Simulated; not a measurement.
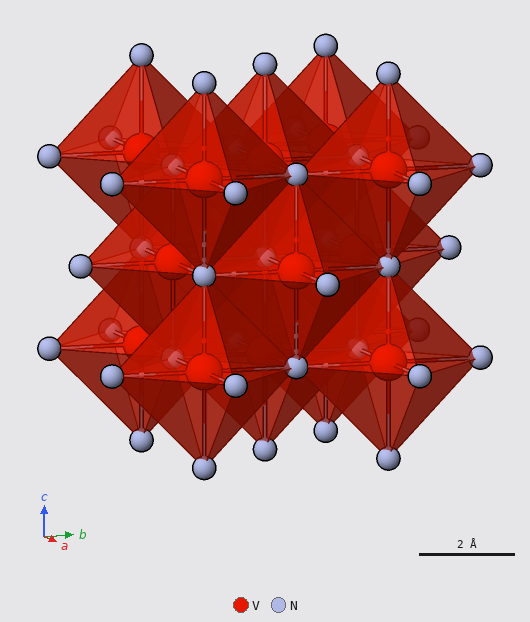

*The structure as given in the input (polyhedral view of the cell 2 times as large as that of the calculation, set on its symmetry axes, seen slightly off an axis; polyhedra are completed across the faces of the cell).*

# Single-point calculation of VN

The run: single-point calculation of VN (Fm-3m, 4 atoms in the cell). Method and program: DFT PBE, scalar-relativistic, plane waves, PAW, no spin polarisation.

The structure derives from an entry of the Crystallography Open Database. It belongs to a series of runs on one base structure; here: bulk in the cell of the (0 0 1) plane.

The input
```yaml
crystal:
  lattice:
    - [2.9108649382, 0.0, 0.0]
    - [0.0, 2.9108649382, 0.0]
    - [0.0, 0.0, 4.1165846738]
  atoms:
    - { symbol: V, position: [0.0, 0.0, 0.0] }
    - { symbol: V, position: [0.5, 0.5, 0.5] }
    - { symbol: "N", position: [0.0, 0.0, 0.5] }
    - { symbol: "N", position: [0.5, 0.5, 0.0] }
basis:
  ecutwfc: 420
kpoints:
  mp_grid: { grid: [12, 12, 8] }
hamiltonian:
  xc: pbe
scf:
  occupations: { method: gaussian, width: 0.1 }
output:
  forces: true
  stress: true
  eigenvalues: true
```

Launch command:
```bash
dft run input.yaml --threads 4 --pin off --max-ram 11264MiB --backend cpu --events-out ev --progress --plain --runs-dir out
```

What the program printed
```
Engine: dft, x86_64-unknown-linux-gnu
Pseudopotentials: kind: paw
Pseudopotential: V, paw, valence charge 13, recommended cutoff 420 eV (normal), V.paw
Pseudopotential: N, paw, valence charge 5, recommended cutoff 420 eV (normal), N.paw
Functional definition: PBE
  parameter kappa = 0.804
  parameter beta = 0.06672455060314922
  exchange = pbe_x(kappa = kappa, mu = beta*pi^2/3)
  correlation = pbe_c(beta = beta)
Crystal: 4 atoms, lattice volume = 34.880 Å³
Basis set: ecut = 420 eV, 673 PW (Γ), exchange–correlation on 40×40×60 points (8 copies of the dense FFT grid, shifted against one another)
Bands: 22, of which v1, the nominal top of the filled ones, is band 18 counted from 1 (17 counted from 0)
Symmetry: 32 space group operations
Space group: Fm-3m (ITA 225), of the structure as read, at distance tolerance 3.3e-5 Å
k-points: 140 of 1152
Non-local potential: V, projectors of the file, l = 0: 3, l = 1: 2, l = 2: 3, l = 3: 1
Non-local potential: N, projectors of the file, l = 0: 2, l = 1: 2, l = 2: 1
PAW form: soft (Blöchl's): semilocal exchange-correlation on the pseudo side does not see the compensation charge
PAW one-centre angular grid: V, 590 points (default); XC on 64 Gauss nodes
PAW one-centre angular grid: N, 110 points (default); XC on 64 Gauss nodes
Initial density: superposition of atomic densities (neutral atoms: chi_scale 0, normalization atom), corrected by the library's trained network
Initial wavefunctions: pseudopotential atomic-orbital guess
Functional: x = pbe(κ = 0.804, μ = 0.2195149727645171), c = pbe(β = 0.06672455060314922)
SCF iter   1: F=—  HF=-6596.715388 eV  |F-HF|=—  |Δ(HF+E_count)|=         —  Δρ=3.21e-3  dr2=7.98e-4  ethr=1.77e-3  ⟨swp⟩=3.9  Hψ=23535  notcnv=0
automatic band count: the SCF goes on with 26 bands, as 22 were too few: the levels above may hold too much charge
preconditioner: auto → Kerker (q_TF=auto, 2.743 Å⁻¹)  [metal: Δε(μ)=0.010 eV  Ē_g=8.886 eV  σ=0.100 eV  W_gap=0.06  n_scr=14 (ndim 8)  ℏωp=28.1 eV  f_vac=0.000  D(μ)=3.16/eV (n_scr^D=36)]
SCF iter   2: F=—  HF=-6596.716120 eV  |F-HF|=—  |Δ(HF+E_count)|=   7.32e-4  Δρ=1.80e-3  dr2=2.45e-4  ethr=2.22e-6  ⟨swp⟩=2.1  Hψ=5904  notcnv=0
SCF iter   3: F=—  HF=-6596.716452 eV  |F-HF|=—  |Δ(HF+E_count)|=   3.32e-4  Δρ=1.52e-4  dr2=3.07e-6  ethr=6.81e-7  ⟨swp⟩=2.2  Hψ=4278  notcnv=0
SCF iter   4: F=—  HF=-6596.716434 eV  |F-HF|=—  |Δ(HF+E_count)|=   1.82e-5  Δρ=3.68e-5  dr2=3.11e-7  ethr=8.52e-9  ⟨swp⟩=2.0  Hψ=5417  notcnv=0
iter 5 did not close the SCF: its close was put off for the readings that it lacked (scf_convergence_deferred on its scf_iter line)
SCF iter   5: F=-6596.716434 eV  HF=-6596.716434 eV  |F-HF|=2.72e-9  |Δ(HF+E_count)|=   2.19e-8  Δρ=9.41e-6  dr2=1.35e-8  ethr=8.63e-10  ⟨swp⟩=2.8  Hψ=5793  notcnv=0
SCF iter   6: F=-6596.716434 eV  HF=-6596.716434 eV  |F-HF|=5.28e-10  |Δ(HF+E_count)|=   6.54e-9  Δρ=2.63e-6  dr2=1.28e-9  ethr=3.75e-11  ⟨swp⟩=4.0  Hψ=12566  notcnv=0
SCF 1 converged in 6 iterations: F = -6596.716434 eV  dr2 = 1.28e-9
  greatest PAW one-centre occupation: 1.000 electrons in one spin orbital (limit 2), on the V atom at site 1 (counted from 0), in its partial waves of l = 0
SCF converged after 6 iterations
Free energy (F): -6596.716434 eV
Harris-Foulkes:  -6596.716434 eV  (|F-HF|=5.28e-10)
Internal energy: -6596.700589 eV  (E = F + TS)
E sigma→0 (E₀):  -6596.708511 eV
Entropy (-TS):   -0.015844 eV (-3.961 meV/atom)
Fermi energy:    18.558047 eV
--- Per-component energies (eV) ---
  E_band       = -203.952658
  E_kinetic    = 939.495442
  E_local      = -1906.263561  (includes V_loc(G=0)·N_el)
  E_nonlocal   = -3.024450
  E_hartree    = 842.259568
  E_xc         = -383.532192
  E_vxc        = -487.061698  (∫ρ·V_xc dr)
  E_paw        = -2478.790537  (= ΣΔE_a)
  E_vpaw       = -431.618376  (= ΣTr[D̂ρ^β])
  E_aug_tail   = 0.000686  (compensation charges beyond the density's cutoff)
  E_ewald      = -3606.845545
  E_smearing   = -0.015844  (= −TS)
  E_closure    = 0.000000  (closes the sum)
  Σ components = -6596.716434   (vs F -6596.716434, Δ=0.00e0)
--- Forces (eV/Å), atoms counted from 1 ---
  atom   1  V      0.00000000    -0.00000000     0.00000000
  atom   2  V      0.00000000    -0.00000000     0.00000000
  atom   3  N      0.00000000     0.00000000     0.00000000
  atom   4  N      0.00000000     0.00000000     0.00000000
  max |Σ_I F_I| component: 8.63e-29 eV/Å
--- Stress (GPa, compression-positive) ---
        0.366706      -0.000000       0.000000
       -0.000000       0.366706       0.000000
        0.000000       0.000000      -0.732735
  P = ⅓ Tr σ = 0.0002 GPa (0.002 kbar)
--- Band table (eV; the first three rows and the last of 140) ---
  k-point 0: bands = ["-46.8605", "-46.7613", "-20.9188", "-20.6573", "-20.6573", "-20.4917", "-20.4917", "-20.4917", "0.5386", "2.3241", "11.8499", "14.7059", "14.8683", "14.8683", "16.3030", "16.3030", "16.3040", "17.0059", "17.0061", "17.0061", "18.0813", "18.0813", "19.0633", "19.7712", "19.7712", "21.2578"]
  k-point 1: bands = ["-46.8567", "-46.7651", "-20.9045", "-20.6510", "-20.6510", "-20.5102", "-20.4980", "-20.4980", "0.6445", "2.3189", "11.7142", "14.7788", "14.8377", "14.8377", "15.3145", "15.8869", "15.8869", "16.8985", "17.5185", "17.5185", "18.1163", "18.9605", "19.0232", "19.8062", "19.8062", "21.3918"]
  k-point 2: bands = ["-46.8460", "-46.7758", "-20.8632", "-20.6330", "-20.6330", "-20.5617", "-20.5159", "-20.5159", "0.9390", "2.2696", "11.4615", "13.8717", "14.7749", "14.7749", "14.9912", "15.3799", "15.3799", "16.6043", "18.2168", "18.2862", "18.2862", "18.9104", "19.8575", "19.8575", "20.0796", "21.6178"]
  k-point 139: bands = ["-46.7612", "-46.7612", "-20.7886", "-20.7886", "-20.7886", "-20.7886", "-20.6687", "-20.6687", "2.7874", "2.7874", "12.2929", "12.2929", "12.2929", "12.2929", "12.5491", "12.5491", "18.6788", "18.6788", "18.6788", "18.6788", "19.7740", "19.7740", "20.7205", "20.7205", "21.4363", "21.4363"]
```

Summary

- outcome: converged
- space group (tolerance 0.01 Å): Fm-3m (225)
- electrons treated: 36
- free energy: −6596.7164 eV
- Fermi energy: 18.558 eV
- gap on the k-point mesh: none (metallic)
- pressure: 0.00 GPa
- largest force (length of the vector): under 0.001 eV/Å
- hardware: 4 threads of Intel Xeon (Granite Rapids), 192 GiB of memory available, shared host
- wall time: 1 s (CPU time 3.4 s)
- peak memory: 0.46 GiB

Remarks

The run has no spin polarisation, so a magnetic state may lie lower.
